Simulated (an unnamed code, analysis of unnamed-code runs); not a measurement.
# Ge3N4 (P6_3/m), nudged elastic band: Li_i hop between interstitial places (q = 0), part 4 of 7

Aim: the barrier of one jump in Ge3N4 (P6_3/m) at charge 0: Li_i hop between interstitial places. The model is a cell of 56 host atoms with 1 Li put in; Li is the atom that moves.

unnamed code; plane-wave PAW DFT, PBEsol; nudged elastic band between two relaxed defect structures; PAW set soft_1.

So far: Set-up; Relaxation of the start point, charge 0; Relaxation of the end point, charge 0; Nudged elastic band, charge 0.

**4. Nudged elastic band, charge 0 (continued)**

Images along the path:

| image | path (Å) | energy (eV) | Li57: x, y, z (Å) |
| --- | --- | --- | --- |
| 0 | 0.000 | 0.0000 | 4.008, 6.978, 6.170 |
| 1 | 0.301 | 0.0030 | 4.013, 6.938, 5.917 |
| 2 | 0.602 | 0.0110 | 3.999, 6.942, 5.645 |
| 3 | 0.902 | 0.0157 | 4.007, 6.947, 5.369 |
| 4 | 1.121 | 0.0149 | 3.998, 6.947, 5.162 |
| 5 | 1.340 | 0.0116 | 4.011, 6.943, 4.966 |
| 6 | 1.559 | 0.0092 | 4.006, 6.953, 4.773 |

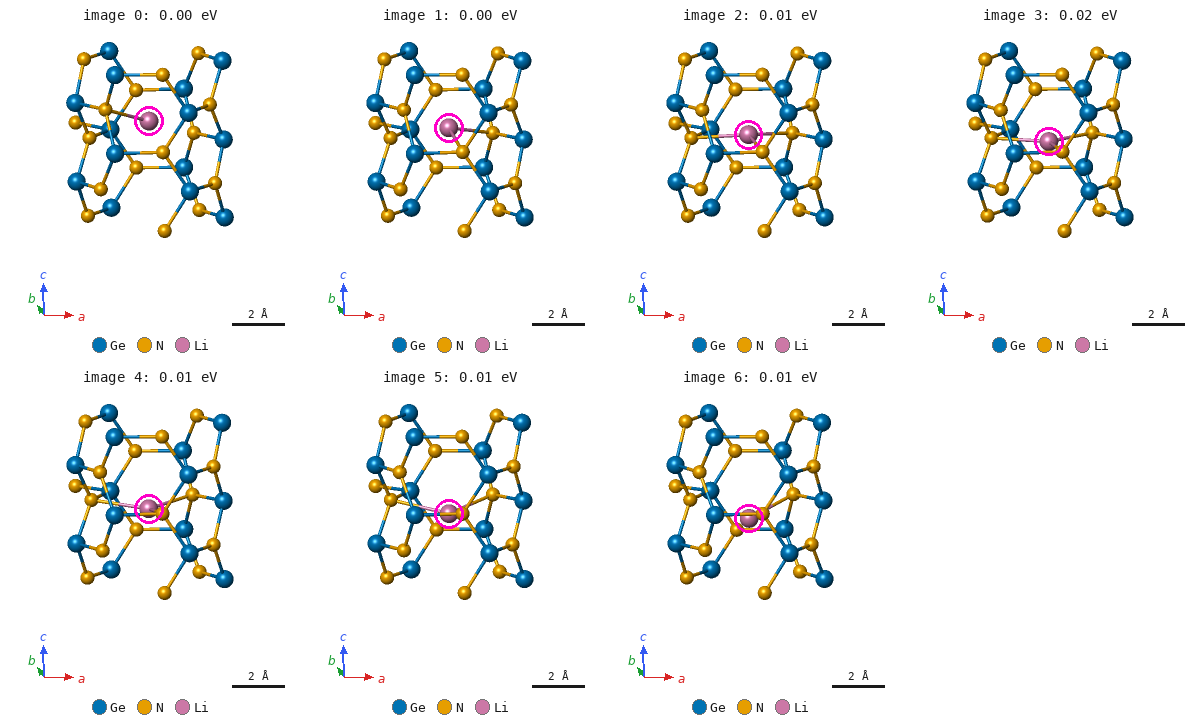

Images along the path; Li57 is ringed.

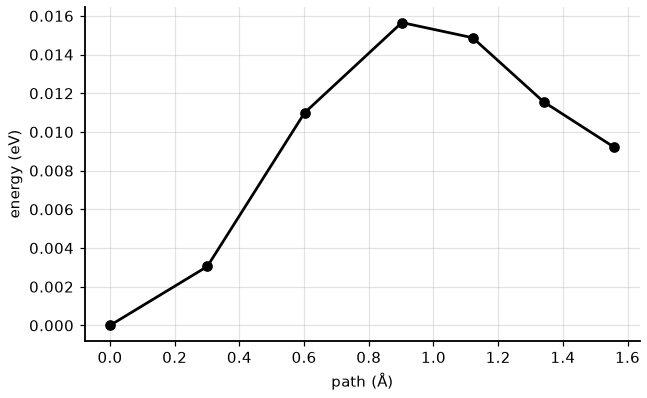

Energy along the path.

Read from the output:

```
free energy                           : -114406.3580 eV
total moment                          : 1 μB
integral of the absolute spin density : 1.035 μB
spin contamination                    : 2.08e-4
barrier forward                       : 0.01566 eV
barrier backward                      : 0.006451 eV
end less start                        : 0.009204 eV
hop length                            : 1.397 Å
```

Track of the atom that was set to move:

| image | x (Å) | y (Å) | z (Å) | nearest neighbour | distance (Å) |
| --- | --- | --- | --- | --- | --- |
| 0 | 4.008 | 6.978 | 6.17 | N | 2.423 |
| 1 | 4.013 | 6.938 | 5.917 | N | 2.368 |
| 2 | 3.999 | 6.942 | 5.645 | N | 2.307 |
| 3 | 4.007 | 6.947 | 5.369 | N | 2.286 |
| 4 | 3.998 | 6.947 | 5.162 | N | 2.305 |
| 5 | 4.011 | 6.943 | 4.966 | N | 2.349 |
| 6 | 4.006 | 6.953 | 4.773 | N | 2.414 |

The band met its tolerance of 0.04 eV/Å after 5 iterations, with image 3 on top (the start counts as 0). Li57, which moves farthest between the ends, has 6 N at 2.42 to 2.61 Å nearest at the start and 3 N at 2.29 to 2.35 Å at the top.

**5. Single point at the start point, PBEsol, denser k-mesh**

Three single points on a mesh of more k-points (start, top, end) test the sampling. The start is shown; top and end are run alike.

This step: plane-wave PAW DFT, PBEsol; single point of a defect supercell on a structure of the PBEsol path; PAW set soft_1.

Input file q0_M1.start.mesh/input.yaml:

```yaml
crystal:
  lattice:
    - [8.05725114, -3.0e-08, 0.0]
    - [-4.02862554, 6.97778418, 0.0]
    - [0.0, 0.0, 12.33860571]
  atoms:
    - { symbol: Ge, position: [0.83093589, 0.23987632, 0.18618583] }
    - { symbol: Ge, position: [0.59242399, 0.83123041, 0.06225862] }
    - { symbol: Ge, position: [0.23752257, 0.40490556, 0.06208769] }
    - { symbol: Ge, position: [0.76202822, 0.59461975, 0.18644103] }
    - { symbol: Ge, position: [0.40791132, 0.16800421, 0.18653263] }
    - { symbol: Ge, position: [0.16849698, 0.76026616, 0.06245541] }
    - { symbol: "N", position: [0.66681257, 0.33507654, 0.18741012] }
    - { symbol: "N", position: [0.33282587, 0.66466287, 0.06391766] }
    - { symbol: "N", position: [0.66886557, 0.97546208, 0.18718312] }
    - { symbol: "N", position: [0.69635279, 0.672459, 0.06198035] }
    - { symbol: "N", position: [0.97533442, 0.30699176, 0.0618962] }
    - { symbol: "N", position: [0.02465589, 0.69574604, 0.18731498] }
    - { symbol: "N", position: [0.33362668, 0.02408518, 0.06201121] }
    - { symbol: "N", position: [0.30010575, 0.32347363, 0.18667605] }
    - { symbol: Ge, position: [0.83241739, 0.24333281, 0.43608113] }
    - { symbol: Ge, position: [0.59163616, 0.83128229, 0.31157396] }
    - { symbol: Ge, position: [0.2359969, 0.40333822, 0.31083539] }
    - { symbol: Ge, position: [0.7581816, 0.59469658, 0.43707699] }
    - { symbol: Ge, position: [0.40864429, 0.16690618, 0.43615673] }
    - { symbol: Ge, position: [0.16789948, 0.75922251, 0.3117656] }
    - { symbol: "N", position: [0.66619035, 0.33628548, 0.4405545] }
    - { symbol: "N", position: [0.33245068, 0.6637153, 0.31548186] }
    - { symbol: "N", position: [0.68308204, 0.97596354, 0.437452] }
    - { symbol: "N", position: [0.69212168, 0.66924879, 0.31130885] }
    - { symbol: "N", position: [0.97497672, 0.31304957, 0.31104609] }
    - { symbol: "N", position: [0.0243409, 0.70949464, 0.4376168] }
    - { symbol: "N", position: [0.33874668, 0.02293681, 0.31163697] }
    - { symbol: "N", position: [0.27377954, 0.29780976, 0.43613746] }
    - { symbol: Ge, position: [0.83214223, 0.24064639, 0.68800453] }
    - { symbol: Ge, position: [0.59083657, 0.83284848, 0.56368303] }
    - { symbol: Ge, position: [0.24159753, 0.40510171, 0.56271301] }
    - { symbol: Ge, position: [0.76426071, 0.59681535, 0.6889194] }
    - { symbol: Ge, position: [0.40864373, 0.16870787, 0.68817239] }
    - { symbol: Ge, position: [0.16738051, 0.75674966, 0.56356844] }
    - { symbol: "N", position: [0.66782625, 0.33644425, 0.68428543] }
    - { symbol: "N", position: [0.3334473, 0.66346646, 0.55920787] }
    - { symbol: "N", position: [0.6611853, 0.97698106, 0.68818828] }
    - { symbol: "N", position: [0.72715585, 0.7031612, 0.56368855] }
    - { symbol: "N", position: [0.97547893, 0.28942492, 0.56207605] }
    - { symbol: "N", position: [0.02520905, 0.68668443, 0.68871023] }
    - { symbol: "N", position: [0.31789071, 0.02387585, 0.56235965] }
    - { symbol: "N", position: [0.30817736, 0.33079141, 0.68835589] }
    - { symbol: Ge, position: [0.83173044, 0.23961597, 0.93727679] }
    - { symbol: Ge, position: [0.59230662, 0.83193335, 0.81325993] }
    - { symbol: Ge, position: [0.23820432, 0.40531544, 0.81329048] }
    - { symbol: Ge, position: [0.76271032, 0.59500233, 0.93765199] }
    - { symbol: Ge, position: [0.40779046, 0.16866276, 0.93750854] }
    - { symbol: Ge, position: [0.16929613, 0.76003712, 0.8135496] }
    - { symbol: "N", position: [0.66739293, 0.33522977, 0.93578087] }
    - { symbol: "N", position: [0.33341248, 0.66483629, 0.81236289] }
    - { symbol: "N", position: [0.66644206, 0.97583818, 0.93777013] }
    - { symbol: "N", position: [0.70010781, 0.6764856, 0.81311111] }
    - { symbol: "N", position: [0.97553771, 0.30400099, 0.81240111] }
    - { symbol: "N", position: [0.02489029, 0.69289687, 0.9378282] }
    - { symbol: "N", position: [0.33124529, 0.02450988, 0.81254972] }
    - { symbol: "N", position: [0.30391125, 0.32748469, 0.93774073] }
    - { symbol: Li, position: [0.99748929, 1.00001438, 0.50007712] }
basis:
  ecutwfc: 420
  xc_grid: 2
hamiltonian:
  xc: pbesol
  pseudopotentials: { kind: paw, paw: { folder: soft_1 }, xc_functional: pbe }
kpoints:
  mp_grid: { grid: [2, 2, 2], shift: [0.5, 0.5, 0.5] }
magnetization:
  spin_polarized: true
  initial_magnetization: 1
  spin_locking: { lock_magnetization: hard }
scf:
  occupations: { method: fixed }
  max_iter: 120
output:
  forces: true
  eigenvalues: true
checkpoint:
  write: "../q0_M1.start.mesh.run"
  compress: false
  write_wavefunctions: false
  write_every: 100000
```

Command:

```bash
$ dft run input.yaml --threads 4 --pin off --max-ram 8478MiB --backend cpu --events-out ev --progress --plain --runs-dir out
```

Numbers of over 12 decimals in the logs are rounded to 6 here.

The program printed:

```text
[...]
Crystal: 57 atoms, lattice volume = 693.698 Å³
Basis set: ecut = 420 eV, 13655 PW (Γ), exchange–correlation on 108×108×180 points (8 copies of the dense FFT grid, shifted against one another)
Bands: 307, of which v1, the nominal top of the filled ones, is band 250 counted from 1 (249 counted from 0)
Symmetry: 1 space group operations
[...]
k-points: 4 of 8 (time reversal used)
[...]
Starting moments: Σ|m| = 1 μB on 57 of 57 sites
[...]
SCF iter   1: F=—  HF=-114431.057656 eV  |F-HF|=—  |Δ(HF+E_count)|=         —  Δρ=5.82e-2 (↑5.69e-2 ↓5.82e-2)  dr2=8.67e1  dr2_m=2.63e-2  M=1.000 μB ∫|m|=1.054 μB  β_m=0.30  ethr=3.10e-3  ⟨swp⟩=5.0  Hψ=7982  notcnv=0  defer=434
[...]
atom   1  Ge    -0.05493450    -0.20015149    -0.04112279
  atom   2  Ge    -0.05033001     0.07895970    -0.00383274
  [... 12 atoms left out ...]
  atom  15  Ge    -0.01977530    -0.16567105     0.00810452
  [... 3 atoms left out ...]
  atom  19  Ge     0.07183747    -0.17476787    -0.04104969
  [... 3 atoms left out ...]
  atom  23  N      0.10482734     0.13186002    -0.01085537
  [... 2 atoms left out ...]
  atom  26  N      0.02505972     0.06969341    -0.00627089
  [... 1 atom left out ...]
  atom  28  N      0.02800638     0.13913873     0.11241698
  [... 2 atoms left out ...]
  atom  31  Ge    -0.14665477    -0.02526600     0.05097061
  [... 6 atoms left out ...]
  atom  38  N     -0.03762720    -0.15163333    -0.11921163
  atom  39  N     -0.03362918    -0.07441388     0.00400562
  [... 1 atom left out ...]
  atom  41  N     -0.10972172    -0.13375066     0.01142886
  [... 15 atoms left out ...]
  atom  57  Li     0.00431736     0.00067874    -0.00018261
  max |Σ_I F_I| component: 5.13e-6 eV/Å
--- Band table (eV; the first three rows and the last of 8) ---
[...]
[... further k-points left out ...]
[key lines of the parts left out:]
SCF converged after 12 iterations
Magnetization: 1.0000 μB (250.0000 up, 249.0000 down)
Free energy (F): -114406.134236 eV
Fermi energy:    11.893714 (↑ 12.139590, ↓ 8.796860) eV
```

It took 2 min on 4 threads of Intel Xeon Platinum 8259CL at 2.50GHz (Skylake/Cascade Lake), shared host; peak memory 4.3 GiB; 6.9 min of CPU time.

This step gave:

```
free energy                           : -114406.1342 eV
total moment                          : 1 μB
integral of the absolute spin density : 1.014 μB
spin contamination                    : 1.16e-4
```

**6. Single point at the top of the path, PBEsol, denser k-mesh**

The same for the top of the band.

This step: plane-wave PAW DFT, PBEsol; single point of a defect supercell on a structure of the PBEsol path; PAW set soft_1.

Input file q0_M1.top.mesh/input.yaml:

```yaml
crystal:
  lattice:
    - [8.05725114, -3.0e-08, 0.0]
    - [-4.02862554, 6.97778418, 0.0]
    - [0.0, 0.0, 12.33860571]
  atoms:
    - { symbol: Ge, position: [0.83171162, 0.24070359, 0.18645025] }
    - { symbol: Ge, position: [0.59269674, 0.83167834, 0.06210622] }
    - { symbol: Ge, position: [0.23809176, 0.40516289, 0.06183517] }
    - { symbol: Ge, position: [0.76234164, 0.59494292, 0.18648975] }
    - { symbol: Ge, position: [0.40863187, 0.16825149, 0.18677605] }
    - { symbol: Ge, position: [0.16883816, 0.76045461, 0.0622859] }
    - { symbol: "N", position: [0.66737023, 0.33553176, 0.18831015] }
    - { symbol: "N", position: [0.33326696, 0.66495935, 0.0639928] }
    - { symbol: "N", position: [0.66773328, 0.9762113, 0.18717179] }
    - { symbol: "N", position: [0.69744125, 0.67370709, 0.06224375] }
    - { symbol: "N", position: [0.97582255, 0.30647256, 0.06220289] }
    - { symbol: "N", position: [0.02475555, 0.69402395, 0.18723642] }
    - { symbol: "N", position: [0.33331514, 0.0242907, 0.06237184] }
    - { symbol: "N", position: [0.30210729, 0.32503429, 0.1866649] }
    - { symbol: Ge, position: [0.83297138, 0.24456631, 0.43752207] }
    - { symbol: Ge, position: [0.59160901, 0.83184185, 0.31141043] }
    - { symbol: Ge, position: [0.23762689, 0.40358677, 0.31125912] }
    - { symbol: Ge, position: [0.75614242, 0.59234776, 0.43814513] }
    - { symbol: Ge, position: [0.40938684, 0.16612486, 0.43780008] }
    - { symbol: Ge, position: [0.16752288, 0.75888685, 0.31190727] }
    - { symbol: "N", position: [0.66605461, 0.33542473, 0.43757561] }
    - { symbol: "N", position: [0.33267186, 0.66377438, 0.31665898] }
    - { symbol: "N", position: [0.69425471, 0.97574705, 0.4376279] }
    - { symbol: "N", position: [0.69943765, 0.67619657, 0.31180054] }
    - { symbol: "N", position: [0.9753847, 0.30918029, 0.31192383] }
    - { symbol: "N", position: [0.02410761, 0.72189551, 0.43789481] }
    - { symbol: "N", position: [0.33546698, 0.02320224, 0.31223683] }
    - { symbol: "N", position: [0.2665462, 0.29019666, 0.43717698] }
    - { symbol: Ge, position: [0.83176524, 0.24073388, 0.68850485] }
    - { symbol: Ge, position: [0.59162831, 0.8317657, 0.56384903] }
    - { symbol: Ge, position: [0.23793304, 0.40356454, 0.56319124] }
    - { symbol: Ge, position: [0.76222566, 0.59477357, 0.68943681] }
    - { symbol: Ge, position: [0.40847107, 0.168246, 0.6885954] }
    - { symbol: Ge, position: [0.1675295, 0.759037, 0.56383155] }
    - { symbol: "N", position: [0.66720082, 0.33535195, 0.68696866] }
    - { symbol: "N", position: [0.33255096, 0.66370587, 0.55866061] }
    - { symbol: "N", position: [0.66788645, 0.97620081, 0.68798505] }
    - { symbol: "N", position: [0.69951696, 0.67631606, 0.56429023] }
    - { symbol: "N", position: [0.97569328, 0.31020101, 0.56295619] }
    - { symbol: "N", position: [0.02460503, 0.69409614, 0.68849766] }
    - { symbol: "N", position: [0.33612145, 0.02309883, 0.56328386] }
    - { symbol: "N", position: [0.30196226, 0.32505771, 0.68796627] }
    - { symbol: Ge, position: [0.83197555, 0.23988747, 0.93753925] }
    - { symbol: Ge, position: [0.59255449, 0.83163876, 0.81311155] }
    - { symbol: Ge, position: [0.23788423, 0.404994, 0.81286827] }
    - { symbol: Ge, position: [0.76270948, 0.594859, 0.93790269] }
    - { symbol: Ge, position: [0.40806246, 0.16878615, 0.93768447] }
    - { symbol: Ge, position: [0.16875605, 0.76042167, 0.81324273] }
    - { symbol: "N", position: [0.66758638, 0.33524269, 0.9376733] }
    - { symbol: "N", position: [0.33306577, 0.66483593, 0.81133651] }
    - { symbol: "N", position: [0.66705937, 0.97589921, 0.93759981] }
    - { symbol: "N", position: [0.69708681, 0.6734381, 0.8136144] }
    - { symbol: "N", position: [0.9756655, 0.30652076, 0.81276494] }
    - { symbol: "N", position: [0.02496836, 0.69324735, 0.9378204] }
    - { symbol: "N", position: [0.33327652, 0.02430447, 0.81306855] }
    - { symbol: "N", position: [0.30373952, 0.32733179, 0.937372] }
    - { symbol: Li, position: [0.99513163, 0.99563714, 0.43517122] }
basis:
  ecutwfc: 420
  xc_grid: 2
hamiltonian:
  xc: pbesol
  pseudopotentials: { kind: paw, paw: { folder: soft_1 }, xc_functional: pbe }
kpoints:
  mp_grid: { grid: [2, 2, 2], shift: [0.5, 0.5, 0.5] }
magnetization:
  spin_polarized: true
  initial_magnetization: 1
  spin_locking: { lock_magnetization: hard }
scf:
  occupations: { method: fixed }
  max_iter: 120
output:
  forces: true
  eigenvalues: true
checkpoint:
  write: "../q0_M1.top.mesh.run"
  compress: false
  write_wavefunctions: false
  write_every: 100000
```

The program printed:

```text
[... repeated set-up lines and file paths are left out, and long positions are rounded to six places ...]
Engine: dft, x86_64-unknown-linux-gnu
Pseudopotentials: kind: paw
Pseudopotential: Ge, paw, valence charge 14, recommended cutoff 420 eV (normal), soft_1/Ge.paw
Pseudopotential: N, paw, valence charge 5, recommended cutoff 420 eV (normal), soft_1/N.paw
Pseudopotential: Li, paw, valence charge 3, recommended cutoff 420 eV (normal), soft_1/Li.paw
Functional definition: PBEsol
  exchange = pbesol_x
  correlation = pbesol_c
Crystal: 57 atoms, lattice volume = 693.698 Å³
Basis set: ecut = 420 eV, 13655 PW (Γ), exchange–correlation on 108×108×180 points (8 copies of the dense FFT grid, shifted against one another)
Bands: 307, of which v1, the nominal top of the filled ones, is band 250 counted from 1 (249 counted from 0)
Symmetry: 1 space group operations
[...]
[... 3 atoms left out ...]
  atom  19  Ge     0.03895164    -0.15449480    -0.01723764
  [... 3 atoms left out ...]
  atom  23  N      0.13911176     0.11126378    -0.00896109
  [... 1 atom left out ...]
  atom  25  N     -0.03681915    -0.04044104     0.02455892
  atom  26  N      0.00929556     0.08063001    -0.01531945
  [... 1 atom left out ...]
  atom  28  N      0.01716037     0.10753641     0.02895144
  [... 2 atoms left out ...]
  atom  31  Ge    -0.10040940    -0.00130918     0.04418655
  [... 6 atoms left out ...]
  atom  38  N     -0.00230747    -0.11010387    -0.12300100
  atom  39  N     -0.04717245    -0.04746931    -0.00211337
  [... 17 atoms left out ...]
  atom  57  Li     0.00191298     0.00839522     0.00086953
  max |Σ_I F_I| component: 1.37e-5 eV/Å
--- Band table (eV; the first three rows and the last of 8) ---
  k-point 0 ↑: bands = ["-36.2305", "-15.7847", "-15.7575", "-15.7479", [... 299 left out ...] "16.7768", "16.9391", "17.0256", "17.0912"]
  k-point 1 ↑: bands = ["-36.2305", "-15.7847", "-15.7575", "-15.7479", [... 299 left out ...] "16.7734", "16.9415", "17.0222", "17.0867"]
  [... further k-points left out ...]
[key lines of the parts left out:]
SCF converged after 12 iterations
Magnetization: 1.0000 μB (250.0000 up, 249.0000 down)
Free energy (F): -114406.137301 eV
Fermi energy:    11.902608 (↑ 12.155865, ↓ 8.799832) eV
```

Run time: 2 min. Hardware: 4 threads; peak memory 4.3 GiB.

The run was cut off at the time limit after its SCF loop had closed; no result of it is taken.

[end of part 4 of 7]

[Logs are printed without paths, hosts, clocks, repeated set-up lines and the standing remarks that a program may print on its own settings, such as how far it seeks lower states.]

[Hosts, paths, dates, database ids (printed as entryN), source tags and the programs' standing remarks are cut or masked in the printed files.]
